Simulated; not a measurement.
# Atoms in Rb₂SnBr₆

Rb₂SnBr₆ (space group Fm3̄m, No. 225), with a = 10.628 Å. The picture shows the structure after relaxing cell and atoms with PBEsol.

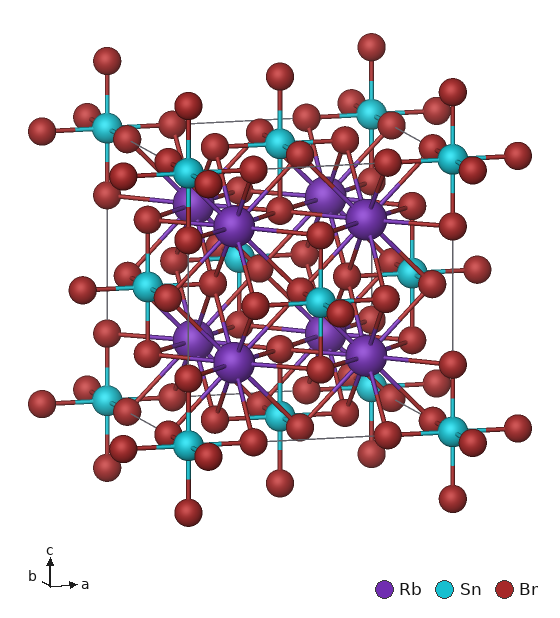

Atoms beyond the cell are drawn where they complete the neighbours of those inside.

**By how many Br atoms is Rb surrounded, and in which shape?** Twelve Br, at the corners of a cuboctahedron, 3.76 Å away.

**By how many Br atoms is Sn surrounded, and in which shape?** Six Br, at the corners of a regular octahedron, 2.62 Å away.

**And seen from Br: to which atoms is it bound?** To four Rb and one Sn.

Whether Rb₂SnBr₆ takes this structure at room conditions isn't tested here.

Cost of the run (cell relaxation, PBEsol, Rb2SnBr6, 9 atoms, k-mesh 5×5×5, cutoff 420 eV): 12 s of wall time on 4 threads of Arm Neoverse V1, shared host.
